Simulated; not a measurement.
# Single-point calculation of CH4BNS

- system: CH4BNS
- method: RKS PBE-D4/def2-TZVPP

The geometry comes from this level: PBE0-D4/def2-TZVP.

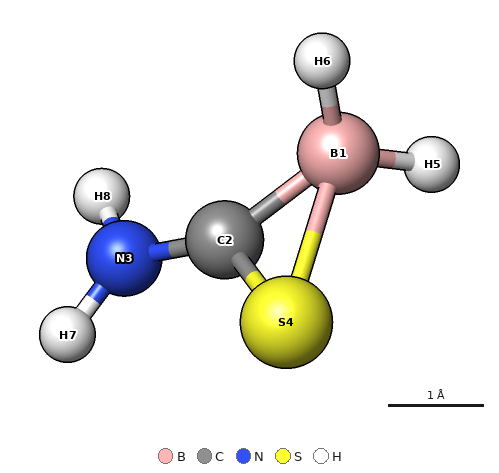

**Figure 1.** The structure (ball-and-stick view, seen at a tilt; atoms are numbered from 1 in the order of the input). Bond lengths as drawn: B–C 1.53 Å, B–H 1.20 Å, B–S 2.10 Å, C–N 1.31 Å, C–S 1.66 Å and H–N 1.01 Å.

**The input**
```yaml
crystal:
  periodic: [false, false, false]
  atoms:
    - {symbol: B, position_ang: [0.134424, 0.980784, -0.207455]}
    - {symbol: C, position_ang: [-0.150750, -0.483427, 0.140470]}
    - {symbol: N, position_ang: [-0.295516, -1.358643, 1.100634]}
    - {symbol: S, position_ang: [-0.234841, -0.621674, -1.510184]}
    - {symbol: H, position_ang: [-0.769525, 1.764388, -0.162284]}
    - {symbol: H, position_ang: [1.272945, 1.350100, -0.231711]}
    - {symbol: H, position_ang: [-0.499481, -2.327101, 0.903279]}
    - {symbol: H, position_ang: [-0.205070, -1.076766, 2.062598]}
basis:
  gaussian: {orbitals: def2-TZVPP}
hamiltonian: {xc: pbe, dispersion: d4}
```

Launch command:
```bash
dft run in.yaml --threads 2 --pin off --events-out ev --progress --plain --max-ram 4352MiB
```

**Output**
```
Functional definition: PBE
  name "PBE"
  cite "Perdew, Burke & Ernzerhof, Phys. Rev. Lett. 77, 3865 (1996) doi:10.1103/PhysRevLett.77.3865"
  parent pbe
  parameter kappa = 0.804
  parameter beta = 0.06672455060314922
  exchange = pbe_x(kappa = kappa, mu = beta*pi^2/3)
  correlation = pbe_c(beta = beta)
1024 factors; their error is unknown
mean field evaluation 1: about -14078.4466 eV, gradient 8.7e1 eV
mean field evaluation 2: about -14009.5981 eV, gradient 1.8e2 eV
mean field evaluation 4: about -14095.5968 eV, gradient 1.6e1 eV
mean field evaluation 8: about -14096.3231 eV, gradient 1.3e-1 eV
mean field evaluation 16: about -14096.3136 eV, gradient 4.6e-4 eV
mean field -14096.31357383 eV, -518.0299690137 hartree, gradient 2.5e-5 eV, S^2 0.000000; 0 other end points of the search recorded, 0 dependent functions left out
reference -14096.31361221 eV, -518.0299704242 hartree; 19, 19 occupied and 172, 172 virtual orbitals, 1024 factors
Total energy: -14096.47158364 eV, -518.0357757670 hartree
```

**Summary**

| quantity | value |
| --- | --- |
| outcome | converged |
| total energy | −14096.4716 eV |
| mean-field energy | −14096.3136 eV |
| dispersion energy | −0.1580 eV |
| SCF solution under orbital rotations | stable |
| hardware | 2 threads of Arm Neoverse V2, 23 GiB of memory available, shared host |
| wall time | 1.8 s (CPU time 3.3 s) |
| peak memory | 0.19 GiB |
